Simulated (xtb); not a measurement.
**GFN2-xTB run of C3H6O2 (SMILES COC(C)=O)**

Aim: the energy change on altering one bond length of C3H6O2 at GFN2-xTB, from 2 runs. 

Program for the calculation: xtb 6.7.1.

7 further runs of the same task are left out: 7 set aside as unsound or not needed.

**What was measured.**

NIST CCCBDB quotes, for the gas: mean polarisability 45.96 bohr³.

The results are compared with them further down.

## Step 1: The molecule

C3H6O2: 11 atoms, total charge 0, spin state singlet. As SMILES, `COC(C)=O`. The coordinates come from a PBE0-D4/def2-TZVP relaxation. This is one conformer, not always the lowest.

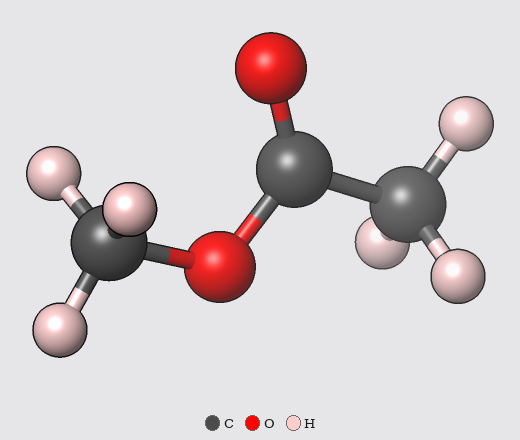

The structure, seen from a chosen angle (carbon dark grey, oxygen red, hydrogen pink).

## Step 2: Energy and forces at GFN2-xTB

struc.tmol reads:

```
$coord
     -2.722339455136      1.883490028415      1.054278204929  c
     -1.218306432546     -0.313127618850      0.668396130280  o
      0.992862105878      0.084659730383     -0.504934820500  c
      2.427920124919     -2.334378681750     -0.816550658451  c
      1.686580566228      2.132555931640     -1.195062801213  o
     -1.717194129447      3.258265784080      2.215892853736  h
     -3.199306328991      2.763913429878     -0.747764627514  h
     -4.423281939912      1.239660337755      2.012180377502  h
      2.791125486072     -3.177196533333      1.030845600983  h
      4.201995010718     -1.960779826912     -1.781633790297  h
      1.303533080767     -3.684587997795     -1.897096056512  h
$end
```

On the command line:

```sh
$ xtb struc.tmol --json --grad --gfn 2 -P 1 | tee run.log
```

Standard output:

```text
* xtb version 6.7.1
[...]
          :  # basis functions                  26          :
[...]
          :  # electrons                        30          :
[...]
          :  Hamiltonian                  GFN2-xTB          :
[...]
          :  net charge                          0          :
          :  unpaired electrons                  0          :
[...]
   *** convergence criteria satisfied after 10 iterations ***
[...]
         ::                     SUMMARY                     ::
         :::::::::::::::::::::::::::::::::::::::::::::::::::::
         :: total energy             -17.619641101016 Eh    ::
         :: gradient norm              0.009887846681 Eh/a0 ::
         :: HOMO-LUMO gap              5.196437482606 eV    ::
         ::.................................................::
         :: SCC energy               -17.796037766344 Eh    ::
         :: -> isotropic ES            0.044610305054 Eh    ::
         :: -> anisotropic ES          0.001406424023 Eh    ::
         :: -> anisotropic XC          0.002289363830 Eh    ::
         :: -> dispersion             -0.004723663860 Eh    ::
         :: repulsion energy           0.176396665329 Eh    ::
         :: add. restraining           0.000000000000 Eh    ::
         :: total charge              -0.000000000000 e     ::
         :::::::::::::::::::::::::::::::::::::::::::::::::::::
[...]
        15        2.0000           -0.4203837             -11.4392 (HOMO)
        16                         -0.2294181              -6.2428 (LUMO)
[...]
     #   Z          covCN         q      C6AA      α(0)
     1   6          3.659     0.032    20.310     6.467
     2   8          1.704    -0.265    18.394     5.791
     3   6          2.724     0.362    20.863     7.477
     4   6          3.753    -0.147    23.397     6.898
     5   8          0.856    -0.406    21.796     6.259
     6   1          0.924     0.063     2.167     2.302
     7   1          0.924     0.063     2.166     2.302
     8   1          0.925     0.068     2.108     2.271
     9   1          0.924     0.077     2.009     2.217
    10   1          0.925     0.076     2.019     2.222
    11   1          0.924     0.077     2.011     2.217
[...]
molecular dipole:
                 x           y           z       tot (Debye)
 q only:       -0.420      -0.564       0.306
   full:       -0.466      -0.648       0.343       2.208
molecular quadrupole (traceless):
[...]
          | TOTAL ENERGY              -17.619641101016 Eh   |
          | GRADIENT NORM               0.009887846681 Eh/α |
          | HOMO-LUMO GAP               5.196437482606 eV   |
           -------------------------------------------------
[...]
```

Standard error:

```text
normal termination of xtb
```

Wall time 0.026 s (1 thread of Arm Neoverse V1, shared host).

## Step 3: The distorted shape at the same level

.CHRG reads:

```
0
```

.UHF reads:

```
0
```

coord reads:

```
$coord angs
    -1.8661230     0.4146950     0.0661360  C
    -1.0702230    -0.7477050    -0.1380640  O
     0.0998770    -0.5372050    -0.7589640  C
     0.8592770    -1.8173050    -0.9238640  C
     0.4669770     0.5464950    -1.1241640  O
    -0.9087000     1.7242000     1.1726000  H
    -2.1185230     0.8805950    -0.8874640  H
    -2.7662230     0.0739950     0.5730360  H
     1.0514770    -2.2633050     0.0537360  H
     1.7980770    -1.6196050    -1.4345640  H
     0.2642770    -2.5318050    -1.4956640  H
$end
```

On the command line:

```sh
$ xtb coord --json --grad > run.log
```

Standard output:

```text
* xtb version 6.7.1
[...]
          :  # basis functions                  26          :
[...]
          :  # electrons                        30          :
[...]
          :  Hamiltonian                  GFN2-xTB          :
[...]
          :  net charge                          0          :
          :  unpaired electrons                  0          :
[...]
   *** convergence criteria satisfied after 11 iterations ***
[...]
         ::                     SUMMARY                     ::
         :::::::::::::::::::::::::::::::::::::::::::::::::::::
         :: total energy             -17.505900316032 Eh    ::
         :: gradient norm              0.083288682634 Eh/a0 ::
         :: HOMO-LUMO gap              3.062961377207 eV    ::
         ::.................................................::
         :: SCC energy               -17.665319235155 Eh    ::
         :: -> isotropic ES            0.042252783367 Eh    ::
         :: -> anisotropic ES          0.001531808974 Eh    ::
         :: -> anisotropic XC          0.004865071260 Eh    ::
         :: -> dispersion             -0.005207569130 Eh    ::
         :: repulsion energy           0.159418919123 Eh    ::
         :: add. restraining           0.000000000000 Eh    ::
         :: total charge               0.000000000000 e     ::
         :::::::::::::::::::::::::::::::::::::::::::::::::::::
[...]
        15        2.0000           -0.4127155             -11.2306 (HOMO)
        16                         -0.3001538              -8.1676 (LUMO)
[...]
     #   Z          covCN         q      C6AA      α(0)
     1   6          2.735     0.058    26.674     8.456
     2   8          1.704    -0.244    18.042     5.735
     3   6          2.724     0.362    20.866     7.478
     4   6          3.753    -0.148    23.408     6.899
     5   8          0.856    -0.388    21.450     6.210
     6   1          0.000    -0.028     8.967     5.475
     7   1          0.924     0.074     2.037     2.232
     8   1          0.925     0.077     2.013     2.219
     9   1          0.924     0.080     1.978     2.200
    10   1          0.925     0.078     1.995     2.209
    11   1          0.924     0.079     1.994     2.208
[...]
molecular dipole:
                 x           y           z       tot (Debye)
 q only:       -0.412      -0.787       0.104
   full:       -0.465      -0.915       0.124       2.627
molecular quadrupole (traceless):
[...]
          | TOTAL ENERGY              -17.505900316032 Eh   |
          | GRADIENT NORM               0.083288682634 Eh/α |
          | HOMO-LUMO GAP               3.062961377207 eV   |
           -------------------------------------------------
[...]
```

Standard error:

```text
normal termination of xtb
```

It took 0.027 s on 1 thread of Arm Neoverse V1, shared host.

## Step 4: Outcome

Level: GFN2-xTB.

```
                                                         quantity          value
                                        first shape: total energy   -17.61964 Eh
                                       first shape: dipole moment         2.21 D
                                         first shape: HOMO energy      -11.44 eV
                                         first shape: LUMO energy       -6.24 eV
                                       first shape: HOMO–LUMO gap        5.20 eV
                                   first shape: dispersion energy  -12.40 kJ/mol
                            first shape: largest force on an atom     0.352 eV/Å
                      first shape: mean polarisability (D4 model)     46.4 bohr³
                                    distorted shape: total energy   -17.50590 Eh
                                   distorted shape: dipole moment         2.63 D
                                     distorted shape: HOMO energy      -11.23 eV
                                     distorted shape: LUMO energy       -8.17 eV
                                   distorted shape: HOMO–LUMO gap        3.06 eV
                               distorted shape: dispersion energy  -13.67 kJ/mol
                        distorted shape: largest force on an atom     3.504 eV/Å
                  distorted shape: mean polarisability (D4 model)     51.3 bohr³
energy change with the C1–H6 bond stretched from 1.091 to 1.964 Å       3.095 eV
```

In words: With the C1–H6 bond stretched from 1.091 to 1.964 Å the energy rises by 3.10 eV (299 kJ/mol). The first shape isn't relaxed at this level, so the change isn't measured from a minimum. The largest force (first shape) is 0.35 eV/Å: the shape isn't a stationary point for this species at this level. The measured mean polarisability is 46.0 bohr³ (NIST CCCBDB); the computed value is 0.5 bohr³ (1.0 %) too high.
